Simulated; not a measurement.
# GaAs (F-43m): from the cell to its phonons, part 2 of 2

Task: relax GaAs (F-43m), then find its harmonic phonons.

DFT LDA, scalar-relativistic, plane waves, PAW; PAW set soft_1.

So far. Step 5 (Relaxing to small forces for the phonons, k-mesh …): The forces vanish by symmetry and the pressure is 0.003 GPa, within the tolerances set. The cell now holds 21.99 Å³/atom. Step 6 (Modes at Γ): Before it was imposed, the acoustic sum rule was missed by 2.6e-4 eV/Å² and the charge sum rule by 9.2e-5 e. Small misses are needed for a sound result but don't prove that mesh and cutoff are converged. The relaxed cell has a = 5.603 Å (conventional setting).

**7. The dispersion**

Stability and thermal properties need the whole zone. Linear response on a 4×4×4 q mesh gives force constants as far as a supercell of that size would, and the tensors from the zone-centre run are typed in so that the long-range dipole term is interpolated apart.

File input.yaml:

```yaml
crystal:
  lattice:
    - [0.0, 2.8016813138, 2.8016813138]
    - [2.8016813138, 0.0, 2.8016813138]
    - [2.8016813138, 2.8016813138, 0.0]
  atoms:
    - { symbol: Ga, position: [0.0, 0.0, 0.0] }
    - { symbol: As, position: [0.25, 0.25, 0.25] }
kpoints:
  mp_grid: { grid: [20, 20, 20] }
hamiltonian:
  xc: lda
  pseudopotentials: { kind: paw, paw: { folder: soft_1 }, xc_functional: pbe }
scf:
  occupations: { method: fixed }
output:
  eigenvalues: true
phonons:
  method: dfpt
  qmesh: [4, 4, 4]
  temperatures: { t_max: 1000, t_step: 50 }
  qpath:
    path:
      - [[0.0, 0.0, 0.0], [-0.5, -0.5, 0.0], [-0.375, -0.375, 0.25]]
      - [[-0.375, 0.0, 0.375], [0.0, 0.0, 0.0], [0.0, 0.0, 0.5], [-0.5, -0.25, 0.25], [-0.5, -0.5, 0.0]]
    npoints: 10
  non_analytic_term:
    high_frequency_dielectric_tensor: [[13.9726, 0.0, 0.0], [0.0, 13.9726, 0.0], [0.0, 0.0, 13.9726]]
    born_effective_charges:
      - { species: Ga, tensor: [[2.0604, 0.0, 0.0], [0.0, 2.0604, 0.0], [0.0, 0.0, 2.0604]] }
      - { species: As, tensor: [[-2.0604, 0.0, 0.0], [0.0, -2.0604, 0.0], [0.0, 0.0, -2.0604]] }
    source: "zone-centre run at this cell"
```

Command:

```bash
> dft run input.yaml --threads 8 --pin off --max-ram 16384MiB --backend cpu --events-out ev --progress --plain --runs-dir out
```

The job ended after 15 min (8 threads of Intel Xeon at 2.70GHz, shared host; peak memory 11 GiB; 1.8 h of CPU time).

This step gave:

```yaml
sum_rule_residual_before_enforcement: 1.50e-5 eV/Å²
lowest_frequency_on_the_path: 0 cm⁻¹
highest_frequency_on_the_path_or_at_a_solved_wavevector: 285.7 cm⁻¹
mean_frequency: 181.4 cm⁻¹
debye_temperature_second_moment: 369 K
logarithmic_mean_frequency: 158.5 cm⁻¹
lowest_mode_on_the_q_mesh_acoustic_modes_at_gamma_apart: 50.48 cm⁻¹
zero_point_energy_per_atom: 33.72 meV
heat_capacity_at_300_k: 23.18 J/(mol atoms K)
vibrational_entropy_at_300_k: 32.69 J/(mol atoms K)
```

Frequencies (cm⁻¹) solved at each irreducible wavevector; negative means imaginary. Frequencies by wavevector, by row:

```
q in reciprocal lattice units  star  mode 1  mode 2  mode 3  mode 4  mode 5  mode 6
                        0 0 0     1       0       0       0   268.7   268.7   268.7
                     0 0 0.25     8    50.5    50.5     129   262.8   262.8     272
                     0 0 -0.5     4    59.5    59.5   205.9   236.7   261.7   261.7
                  0 0.25 0.25     6    68.1    68.1   131.6   255.8   255.8   275.9
                  0 0.25 -0.5    24    74.4   101.1   178.2   233.6   254.7   265.6
                 0 0.25 -0.25    12    71.8   100.9   159.1   235.4   256.3   270.2
                  0 -0.5 -0.5     3    75.4    75.4   220.9     236   253.6   253.6
              0.25 -0.5 -0.25     6    96.6   108.4   197.1   203.3   254.2   265.2
```

Interpolated from a 4×4×4 q mesh, with the LO-TO term (at Γ the limit along the path; where Γ stands inside the path, tables give the limit on arrival). Phonon branches along the path, in cm⁻¹:

```
    point  branch 1  branch 2  branch 3  branch 4  branch 5  branch 6
        Γ         0         0         0       269       269       286
        X        75        75       221       236       254       254
        U        81       102       200       214       253       266
jump to K        81       102       200       214       253       266
        Γ         0         0         0       269       269       286
        L        60        60       206       237       262       262
        W        97       108       197       203       254       265
        X        75        75       221       236       254       254
```

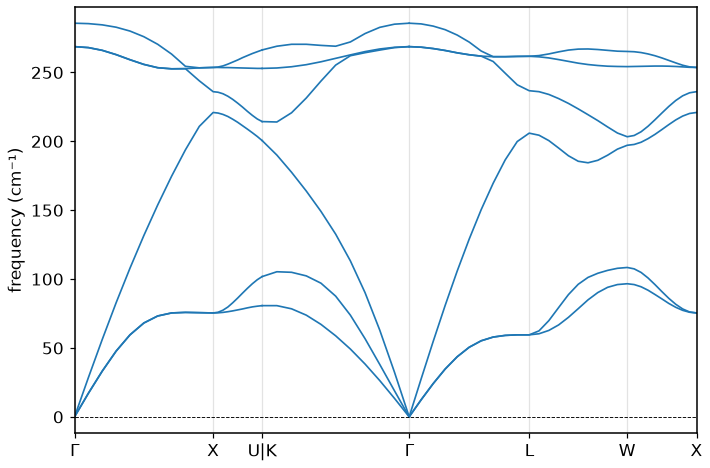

Phonon branches along the path.

Tetrahedra on a 20×20×20 mesh, mean over bins of 5 cm-1. Interpolated from a 4×4×4 q mesh. Phonon density of states against wavenumber; read off at these points:

```
wavenumber (cm⁻¹)  phonon density of states (1/cm⁻¹/cell)
                2                                  1.0e-5
               18                                  5.5e-4
               38                                  0.0033
               52                                  0.0094
               68                                  0.0336
               78                                  0.0589
               88                                  0.0384
              102                                  0.0402
              118                                 0.00262
              138                                 0.00454
              152                                 0.00702
              172                                  0.0135
              182                                  0.0258
              188                                  0.0245
              202                                 0.00638
              222                                  0.0192
              238                                  0.0205
              252                                  0.0836
              258                                   0.120
              268                                   0.124
              272                                  0.0139
              288                                  1.5e-4
```

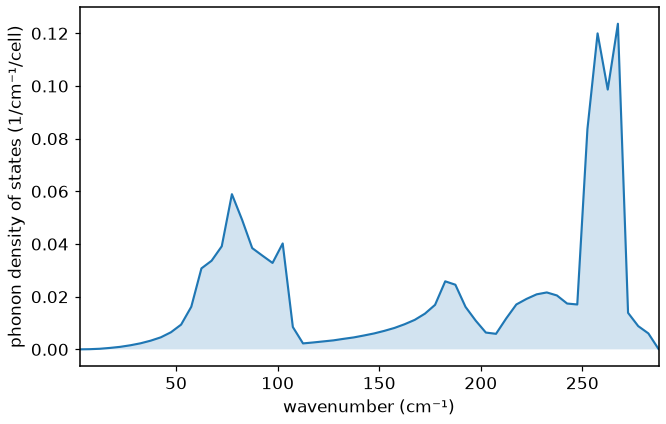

Phonon density of states against wavenumber.

The partial phonon density of states has structure finer than the step of the table below, so its rows give means over 20 cm⁻¹, whole bins alone (the curve runs from -10 to 304 cm⁻¹). Peaks (cm⁻¹: height): As 76.9: 0.0256, 185.4: 0.0167, 256.5: 0.0669, 266.4: 0.0694; Ga 76.9: 0.0306, 185.4: 0.0134, 232.8: 0.0156, 256.5: 0.0600.

Phonopy on the run's constants, 17x17x17 mesh, Gaussian sigma 2.2 cm-1. Interpolated from a 4×4×4 q mesh. The partial phonon density of states by wavenumber; means over each step; values in 1/cm⁻¹/cell:

```
wavenumber (cm⁻¹)       As       Ga
                0   1.8e-5   1.6e-5
               20   4.6e-4   4.3e-4
               40  0.00216  0.00213
               60   0.0109   0.0116
               80   0.0207   0.0252
              100   0.0125   0.0168
              120  0.00160  0.00150
              140  0.00258  0.00236
              160  0.00475  0.00429
              180   0.0108  0.00888
              200  0.00652  0.00390
              220  0.00701  0.00978
              240  0.00928   0.0110
              260   0.0550   0.0468
              280  0.00570  0.00527
```

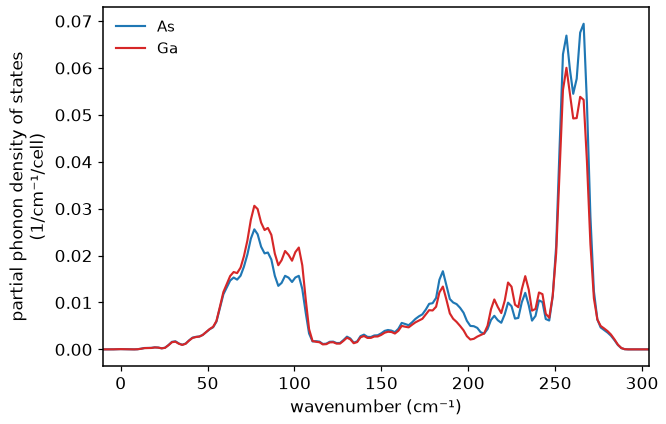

Partial phonon density of states against wavenumber.

Second derivatives of the energy by pair, one row for each kind of neighbour of each atom listed. Each entry sums the pair over the periodic images of the supercell that the q mesh stands for, and in a polar crystal it holds the long-range dipole part too. Force constants by pair, by row:

```
atom  neighbour  distance (Å)  third of the trace (eV/Å²)  along the pair's line (eV/Å²)
 Ga1     itself             0                       9.697                              –
 Ga1         As         2.426                      -2.442                         -6.066
 Ga1         Ga         3.962                      0.0369                        -0.4397
 Ga1         As         4.646                      0.0089                         0.0647
 Ga1         Ga         5.603                     -0.0187                        -0.0429
 Ga1         As         6.106                      -0.022                         0.1056
 Ga1         Ga         6.863                     -0.0248                        -0.0627
 Ga1         As         7.279                      0.0106                         0.0186
 Ga1         As         7.279                       0.011                         0.0173
 As2     itself             0                       11.29                              –
 As2         Ga         2.426                      -2.442                         -6.066
 As2         As         3.962                     -0.1084                        -0.4946
 As2         Ga         4.646                      0.0089                         0.0647
 As2         As         5.603                     -0.0074                        -0.0127
 As2         Ga         6.106                      -0.022                         0.1056
 As2         As         6.863                     -0.0057                        -0.0186
 As2         Ga         7.279                      0.0106                         0.0186
 As2         Ga         7.279                       0.011                         0.0173
```

Harmonic thermodynamic functions per atom, from the density of states. Interpolated from a 4×4×4 q mesh. Thermodynamic functions, by row:

```
T (K)  F_vib (meV/atom)  S (J/mol-atom/K)  C_V (J/mol-atom/K)
    0             33.72                 0                   0
   50             33.14             3.681               6.827
  100             29.36             10.96               14.61
  200             11.07             23.64               21.27
  300            -18.37             32.69               23.18
  400            -55.92             39.48               23.92
  500            -99.72             44.86               24.28
  600            -148.6              49.3               24.48
  700            -201.7             53.09                24.6
  800            -258.5             56.38               24.68
  900            -318.4             59.29               24.73
 1000            -381.2              61.9               24.77
```

Harmonic mean-square displacement, third of the trace. Interpolated from a 4×4×4 q mesh. Mean square displacements, by row:

```
T (K)  Ga1 U_eq (Å²)  As2 U_eq (Å²)
    0        0.00187        0.00164
  100        0.00341        0.00296
  300        0.00886        0.00761
  600        0.01744        0.01495
```

Symmetry leaves 8 wavevectors to solve. The lowest mode among them, the acoustic zeros apart, lies at q = (0, 0, 0.25) and is real, 50.5 cm⁻¹.

**8. Finite displacements in a supercell**

Finite displacements in a 2×2×2 supercell give force constants from forces alone. They are exact at the wavevectors that the supercell holds, where they check the linear-response result.

Changes to input.yaml since step 7:

```diff
@@ -18,4 +18,4 @@
 phonons:
-  method: dfpt
-  qmesh: [4, 4, 4]
+  method: fd
+  supercell: [2, 2, 2]
   temperatures: { t_max: 1000, t_step: 50 }
```

Elapsed: 3.9 min, on 8 threads; peak memory 4.8 GiB.

Numbers from this step:

- atoms in the supercell: 16
- sum-rule residual before enforcement: 2.89e-5 eV/Å²

Interpolated from a 2×2×2 supercell, rough between the solved points, with the LO-TO term (at Γ the limit along the path; where Γ stands inside the path, tables give the limit on arrival). The phonon branches at the labelled points (cm⁻¹):

```
    point  branch 1  branch 2  branch 3  branch 4  branch 5  branch 6
        Γ         0         0         0       269       269       286
        X        75        75       221       236       254       254
        U        72       119       204       221       256       264
jump to K        72       119       204       221       256       264
        Γ         0         0         0       269       269       286
        L        60        60       206       237       262       262
        W        95       115       209       209       258       264
        X        75        75       221       236       254       254
```

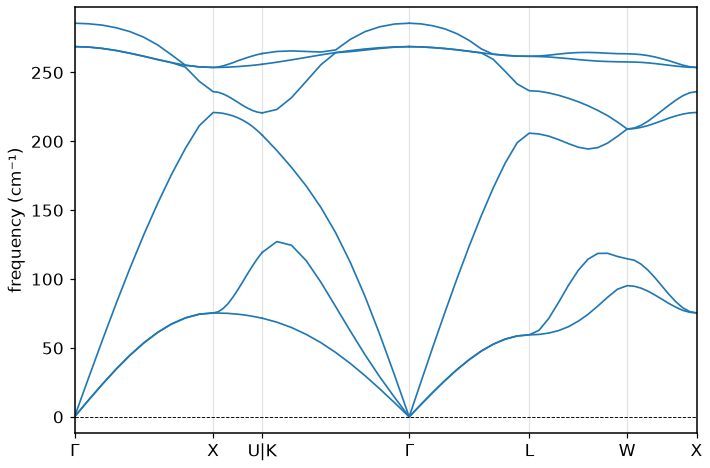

Phonon branches along the path.

The phonon density of states has structure finer than the step of the table below, so its rows give means over 20 cm⁻¹, whole bins alone (the curve runs from 2.5 to 288 cm⁻¹). Peaks (cm⁻¹: height): 62.5: 0.0431, 262.5: 0.242.

Tetrahedra on a 20×20×20 mesh, mean over bins of 5 cm-1. Interpolated from a 2×2×2 supercell, rough between the solved points. Table of phonon density of states by wavenumber; means over each step:

```
wavenumber (cm⁻¹)  phonon density of states (1/cm⁻¹/cell)
               20                                 0.00210
               40                                 0.00966
               60                                  0.0339
               80                                  0.0298
              100                                  0.0170
              120                                  0.0136
              140                                 0.00444
              160                                 0.00724
              180                                  0.0139
              200                                  0.0168
              220                                  0.0126
              240                                  0.0202
              260                                   0.109
```

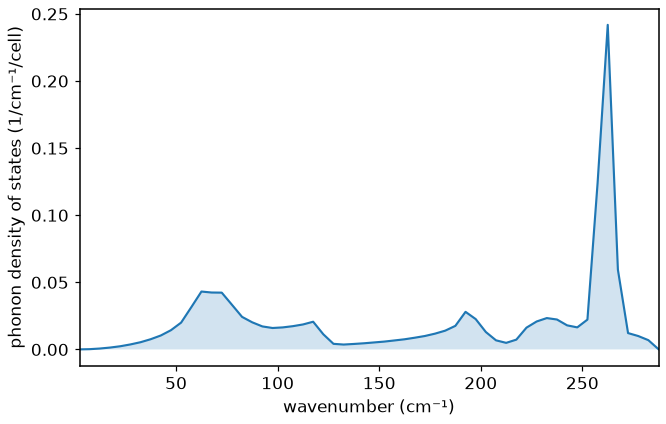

Phonon density of states, plotted against wavenumber.

At Γ the two methods differ by at most 0.0 cm⁻¹.

**9. What came out**

```
space group after relaxation (within 0.01 Å)            : F-43m
volume per atom                                         : 22.0 Å³
gap on the k-mesh                                       : 0.490 eV
highest optical mode at the zone centre (no LO-TO term) : 269 cm⁻¹
top of the zone-centre spectrum with the field          : 286 cm⁻¹
lowest optical zone-centre mode                         : 269 cm⁻¹
mean high-frequency dielectric constant                 : 14.0
mean static dielectric constant                         : 15.8
largest Born charge (third of the trace)                : 2.06 e
lowest mode on the q mesh (acoustic modes at Γ apart)   : 50.5 cm⁻¹
highest frequency on the path or at a solved wavevector : 286 cm⁻¹
zero-point energy per atom                              : 33.7 meV
heat capacity at 300 K                                  : 23.2 J/(mol atoms K)
vibrational entropy at 300 K                            : 32.7 J/(mol atoms K)
Debye temperature (second moment)                       : 369 K
imaginary modes on the 4×4×4 q mesh                     : none
```

The structure is a minimum as far as tested: no mode is imaginary at the 8 irreducible wavevectors of the 4×4×4 mesh, and the softest away from the acoustic zeros lies at 50 cm⁻¹. Without the field, the optical modes at Γ form one degenerate level at 269 cm⁻¹. With the macroscopic field of the longitudinal modes the top of the zone-centre spectrum lies at 286 cm⁻¹, against 269 cm⁻¹ without it. Lattice motion raises the mean dielectric constant from 13.97 to 15.79. The strongest infrared line is at 269 cm⁻¹. Finite displacements and linear response differ by 0.0 cm⁻¹ in the highest zone-centre mode. With the field response the log warns that the k mesh is coarse for the force constants too, so the frequencies may not be converged. The program warns that the interpolation holds no quadrupole term, so branches close to Γ can be off in this crystal. The PAW files were made for PBE and serve the other functionals too. These are harmonic frequencies at zero temperature: anharmonic shifts, linewidths and thermal expansion are left out.

Computed beside measured:

```
                  quantity  measured  LDA, PAW; PAW set soft_1
    lattice constant a (Å)     5.653            5.603 (-0.9 %)
band gap (direct gap) (eV)     1.418           0.49 (-0.93 eV)
```

Measured values from pmc:9457441 (2022) and arxiv:0805.2212 (2008).

Verdict: The lattice constant a is off by -0.9 %: fair agreement. The band gap is off by -0.93 eV: a clear miss. Local and semilocal functionals usually give gaps below the measured ones. An optical gap can lie under the band gap by the exciton's binding. Zero-point and thermal motion shift the measured gap. The grades are ours: good and fair within 0.7 and 1.5 % for the lattice constant a. For lattice constants the calculation has a static lattice, without zero-point motion or thermal expansion.

[Logs are printed without paths, hosts, clocks, repeated set-up lines and the standing remarks that a program may print on its own settings, such as how far it seeks lower states.]

[Hosts, paths, dates, database ids (printed as entryN), source tags and the programs' standing remarks are cut or masked in the printed files.]
